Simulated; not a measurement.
Input file:

```
crystal:
  lattice:
    - [-1.88829108, 1.88829108, 2.63727668]
    - [1.88829108, -1.88829108, 2.63727668]
    - [1.88829108, 1.88829108, -2.63727668]
  atoms:
    - { symbol: Na, position: [0.0, 0.0, 0.0] }
hamiltonian:
  xc: lda
  pseudopotentials: { kind: paw }
kpoints:
  mp_grid: { grid: [6, 6, 6] }
scf:
  occupations: { method: fermi_dirac, width: 0.05 }
  n_extra_bands: 6
output:
  forces: true
  stress: true
  eigenvalues: true
  dos: { projected: true, de: 0.05, nscf_kmesh: { grid: [9, 9, 9] } }
  write_density: true
  write_potential: true
  elf: true
  volumetric_format: npy
```

Launched as:

```sh
dft run input.yaml --threads 2 --pin off --max-ram 5632MiB --backend cpu --events-out ev --progress --plain --runs-dir out
```

Below, planes, directions and counts refer to the conventional cell (a = 3.78 Å, b = 3.78 Å, c = 5.27 Å, α = 90.00°, β = 90.00°, γ = 90.00°).

Space group I4/mmm; a structure from a database of computed crystals, not necessarily the ambient phase.

All numbers below come from Kohn-Sham DFT of a periodic cell, LDA, built-in PAW.

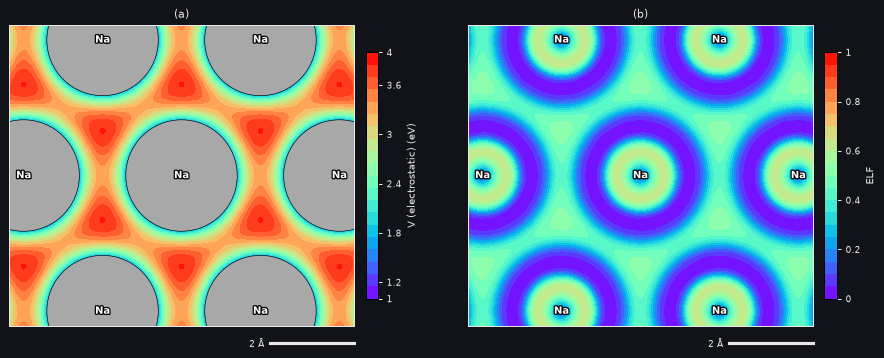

Na. (a) electrostatic potential energy of an electron; (b) ELF on the (011̄) plane of the conventional cell. Grey discs cover the atomic cores in the potential map.

Core electrons are frozen (PAW), and the valence fields are smoothed inside the atomic spheres.

Describe what can be read from this map.

The section cuts through Na sites. Na–Na (3.75 Å): the ELF is about 0.45 at the midpoint. The features right at Na lie inside the PAW spheres, where the map follows smoothed inner orbitals and isn't to be read closely. Outside the cores the potential energy rises away from the atoms and is highest about 2.2 Å from the nearest atoms; its zero is arbitrary.

Metal or insulator at this level of theory?

It is metallic or semimetallic at this level of theory: no gap opens.

Timing: the run behind this needed 0.9 s (wall time) on 2 threads of Arm Neoverse V2, with a peak memory of 0.25 GiB. The host was shared, and the program was a development build.
